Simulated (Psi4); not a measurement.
**C2H5Br (bromoethane): HF/3-21G**

Aim: the vertical singlet–triplet gap of C2H5Br (bromoethane) at HF/3-21G, from 2 runs. 

The calculation is run with Psi4 1.11.

**The experiment to reproduce.**

NIST CCCBDB quotes, for the gas: dipole moment 2.03 D.

The runs below are set against these values where they give the same quantity.

## (1) The system as given

The species is C2H5Br (8 atoms), meant as a singlet with charge 0. As SMILES, `CCBr`. The coordinates come from a PBE0-D4/def2-TZVP relaxation.

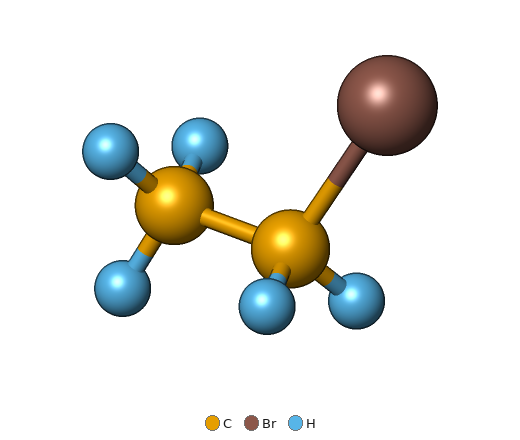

Viewed from a chosen angle; carbon amber, bromine brown, hydrogen blue.

## (2) A single-point energy at HF/3-21G

Contents of c2h5br.xyz:

```xyz
8
C2H5Br
C     -0.429100     0.590100    -0.328800
C      0.243000    -0.639200     0.222500
Br     1.994500    -0.223400     0.972400
H     -1.406200     0.316400    -0.739300
H      0.162900     1.040400    -1.126700
H     -0.582800     1.339300     0.449000
H      0.428800    -1.390300    -0.542500
H     -0.318900    -1.090600     1.037600
```

Contents of job.py:

```python
import psi4

psi4.set_memory(1600000000)
psi4.set_num_threads(1)
psi4.set_output_file('run.log', False)

with open('c2h5br.xyz') as f:
    atoms = ''.join(f.readlines()[2:])
mol = psi4.geometry('0 1\n' + atoms + 'symmetry c1\nno_reorient\nno_com')

psi4.set_options(dict(puream=True, e_convergence=1e-09, d_convergence=1e-08, scf_type='pk'))

e, wfn = psi4.energy('hf/3-21G', molecule=mol, return_wfn=True)
psi4.oeprop(wfn, 'LOWDIN_CHARGES', 'DIPOLE', 'WIBERG_LOWDIN_INDICES')
print(f'hf/3-21G energy: {e:.10f} Eh')
for k, v in sorted(psi4.core.scalar_variables().items()):
    print(f'{k:45s} {v:18.10f}')
```

Launch:

```sh
$ python job.py
```

run.log:

```text
[...]
  Running in c1 symmetry.
[...]
  Nuclear repulsion =  164.590838582925386
[...]
  Multiplicity = 1
[...]
  Nalpha       = 26
  Nbeta        = 26
[...]
    Number of basis functions: 50
[...]
   @RHF iter   1: -2638.17752554997560   -1.97600e+00   8.14803e-03 ADIIS/DIIS
[...]
   @RHF iter  10: -2638.26507266893987   -5.91172e-12   7.03439e-09 DIIS
[...]
    Orbital Energies [Eh]
    ---------------------
    Doubly Occupied:
       1A   -486.756227     2A    -64.764428     3A    -57.952837
       4A    -57.951008     5A    -57.950960     6A    -11.232314
       7A    -11.177872     8A     -9.756883     9A     -7.338530
      10A     -7.328372    11A     -7.328231    12A     -3.068093
      13A     -3.063682    14A     -3.063552    15A     -3.052115
      16A     -3.052113    17A     -1.091220    18A     -0.964852
      19A     -0.835728    20A     -0.650204    21A     -0.602775
      22A     -0.557040    23A     -0.522668    24A     -0.460348
      25A     -0.385509    26A     -0.384521
[...]
  @RHF Final Energy: -2638.26507266893987
   => Energetics <=
    Nuclear Repulsion Energy =            164.5908385829253859
    One-Electron Energy =               -4003.1276575894280541
    Two-Electron Energy =                1200.2717463375629450
    Total Energy =                      -2638.2650726689398653
[...]
 Multipole Moments:
 ------------------------------------------------------------------------------------
     Multipole            Electronic (a.u.)      Nuclear  (a.u.)        Total (a.u.)
 ------------------------------------------------------------------------------------
 L = 1.  Multiply by 2.5417464519 to convert [e a0] to [Debye]
 Dipole X            :       -127.3574852          126.5638403           -0.7936448
 Dipole Y            :         14.8050515          -14.9258128           -0.1207613
 Dipole Z            :        -61.7201862           61.3675331           -0.3526531
 Magnitude           :                                                    0.8768236
[...]
```

On the terminal:

```text
hf/3-21G energy: -2638.2650726689 Eh
CURRENT ENERGY                                  -2638.2650726689
CURRENT REFERENCE ENERGY                        -2638.2650726689
DD SOLVATION ENERGY                                 0.0000000000
HF KINETIC ENERGY                                2646.1782326829
HF POTENTIAL ENERGY                             -5284.4433053518
HF TOTAL ENERGY                                 -2638.2650726689
HF VIRIAL RATIO                                     1.9970095892
NUCLEAR REPULSION ENERGY                          164.5908385829
ONE-ELECTRON ENERGY                             -4003.1276575894
PCM POLARIZATION ENERGY                             0.0000000000
PE ENERGY                                           0.0000000000
SCF ITERATION ENERGY                            -2638.2650726689
SCF ITERATIONS                                     10.0000000000
SCF TOTAL ENERGY                                -2638.2650726689
TWO-ELECTRON ENERGY                              1200.2717463376
```

It took 1.4 s on 1 thread of AMD EPYC 9R14 (Zen 4), shared host; peak memory 0.2 GiB.

## (3) The triplet at the same level

Contents of c2h5br.dat:

```
memory 1600 MB

molecule {
  0 3
  C     -0.429100     0.590100    -0.328800
  C      0.243000    -0.639200     0.222500
  Br     1.994500    -0.223400     0.972400
  H     -1.406200     0.316400    -0.739300
  H      0.162900     1.040400    -1.126700
  H     -0.582800     1.339300     0.449000
  H      0.428800    -1.390300    -0.542500
  H     -0.318900    -1.090600     1.037600
  symmetry c1
}

set {
  basis 3-21G
  reference uhf
  puream true
  e_convergence 1e-09
  d_convergence 1e-08
  scf_type pk
  maxiter 200
}

energy_value, wavefunction = energy("hf", return_wfn=True)
oeprop(wavefunction, "MULLIKEN_CHARGES", "WIBERG_LOWDIN_INDICES", "MAYER_INDICES")
print_variables()
```

Launch:

```sh
$ psi4 -n 1 c2h5br.dat c2h5br.out
```

c2h5br.out:

```text
[...]
  Running in c1 symmetry.
[...]
  Nuclear repulsion =  164.590838582925386
[...]
  Multiplicity = 3
[...]
  Nalpha       = 27
  Nbeta        = 25
[...]
    Number of basis functions: 50
[...]
   @UHF iter   1: -2637.91212630878908   -1.71060e+00   8.18603e-03 ADIIS/DIIS
[...]
   @UHF iter  15: -2638.05380819788888   -2.72848e-12   6.74382e-09 DIIS
[...]
   @S^2 Observed:                2.008533024E+00
[...]
    Orbital Energies [Eh]
    ---------------------
    Alpha Occupied:
       1A   -486.819485     2A    -64.826723     3A    -58.018994
       4A    -58.014058     5A    -58.011632     6A    -11.146139
       7A    -11.132673     8A     -9.823258     9A     -7.411559
      10A     -7.395197    11A     -7.388772    12A     -3.133686
      13A     -3.130453    14A     -3.125558    15A     -3.114622
      16A     -3.114127    17A     -1.120546    18A     -0.992323
      19A     -0.833574    20A     -0.623925    21A     -0.609637
      22A     -0.539115    23A     -0.520562    24A     -0.496834
      25A     -0.467956    26A     -0.440780    27A     -0.177150
    Alpha Virtual:
[...]
  @UHF Final Energy: -2638.05380819788888
   => Energetics <=
    Nuclear Repulsion Energy =            164.5908385829253859
    One-Electron Energy =               -4001.6877521241494833
    Two-Electron Energy =                1199.0431053433351281
    Total Energy =                      -2638.0538081978893388
  UHF NO Occupations:
  HONO-2 :   25  A 1.9984797
  HONO-1 :   26  A 1.0000000
[...]
 Multipole Moments:
 ------------------------------------------------------------------------------------
     Multipole            Electronic (a.u.)      Nuclear  (a.u.)        Total (a.u.)
 ------------------------------------------------------------------------------------
 L = 1.  Multiply by 2.5417464519 to convert [e a0] to [Debye]
 Dipole X            :         13.2123896          -13.1011486            0.1112409
 Dipole Y            :         -1.4890200            1.4606994           -0.0283206
 Dipole Z            :          6.5346417           -6.4766442            0.0579975
 Magnitude           :                                                    0.1286091
[...]
  Mulliken Charges: (a.u.)
   Center  Symbol    Alpha    Beta     Spin     Total
       1     C     3.23033  3.33196 -0.10164 -0.56229
       2     C     3.79481  2.95259  0.84222 -0.74740
       3    BR    17.99288 16.70668  1.28620  0.30043
       4     H     0.41003  0.38464  0.02539  0.20532
       5     H     0.41331  0.40028  0.01302  0.18641
       6     H     0.41331  0.40029  0.01302  0.18640
       7     H     0.37267  0.41177 -0.03910  0.21556
       8     H     0.37266  0.41178 -0.03911  0.21556
   Total alpha = 27.00000, Total beta = 25.00000, Total charge =  0.00000
[...]
```

Wall time 1.4 s (1 thread of AMD EPYC 9R14 (Zen 4), shared host); peak memory 0.2 GiB.

## (4) Results

Level: HF/3-21G.

| quantity | value |
| --- | --- |
| singlet: total energy | -2638.26507 Eh |
| singlet: dipole moment | 2.23 D |
| singlet: HOMO energy | -10.46 eV |
| singlet: LUMO energy | 4.81 eV |
| singlet: HOMO–LUMO gap | 15.27 eV |
| triplet: total energy | -2638.05381 Eh |
| triplet: dipole moment | 0.33 D |
| triplet: HOMO energy (highest over α and β) | -4.82 eV |
| triplet: LUMO energy (lowest over α and β) | -1.03 eV |
| triplet: ⟨S²⟩ | 2.009 |
| vertical energy of the triplet above the singlet | 5.749 eV |

In words: At this shape the triplet lies 5.75 eV (555 kJ/mol) above the singlet. At HF/3-21G: The measured dipole moment is 2.03 D (NIST CCCBDB); the computed value is 0.20 D (10 %) too high. Mulliken charges (triplet) run from -0.75 on C2 to +0.30 on Br3.
